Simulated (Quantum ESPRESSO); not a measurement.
# Ca(111): what the surface adds to the bands

A film of Ca (space group Fm3̄m) with (111) faces, 6 atomic planes thick (a = 3.952 Å in the plane). Dots are coloured by the share of each state in the outer layers of the two faces and the vacuum beyond; lines join the levels by number. Computed with PBEsol in Quantum ESPRESSO (a plane-wave cutoff of 544 eV and 12 × 12 × 1 k-points). Zero is the Fermi level.

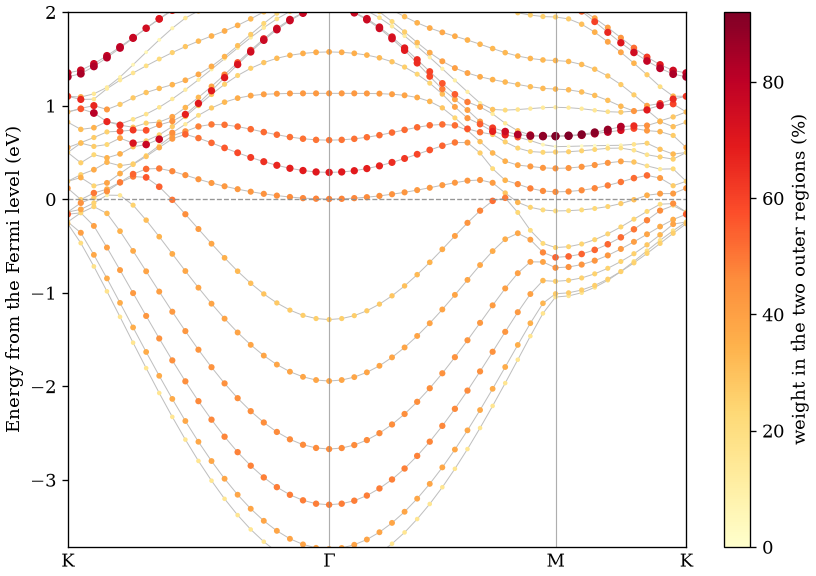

The most surface-bound level at the labelled points is the one at 0.67 eV at M, with 92 % of its weight in the two outer regions.

| point | energy (eV) | weight in the two outer regions (%) | weight in the middle region (%) |
| --- | --- | --- | --- |
| M | 0.67 | 92 | 0 |
| M | 0.67 | 88 | 1 |
| K | 1.31 | 84 | 2 |

A surface state looks like this in a slab calculation. For comparison, half of all levels shown have more than 38 % of their weight in the outer regions and more than 14 % in the middle one. In a film of 6 planes other surface states can reach the middle too and so miss this list.

Spin–orbit coupling is left out.

Wall times in the study that this comes from, which may hold more runs than are used here (Quantum ESPRESSO's pw.x, PBEsol, Ca, 6 atoms, cutoff 544.2 eV), all on 4 MPI ranks of Intel Xeon 6975P-C (Granite Rapids), shared host:

| run | k-mesh | wall time |
| --- | --- | --- |
| SCF | 12×12×1 | 71 s |
| bands at fixed density | – | 95 s |

Each time is that of one step. Some steps read the files of earlier runs, which need not all be listed here.

[This study's Quantum ESPRESSO runs used version 7.5.]
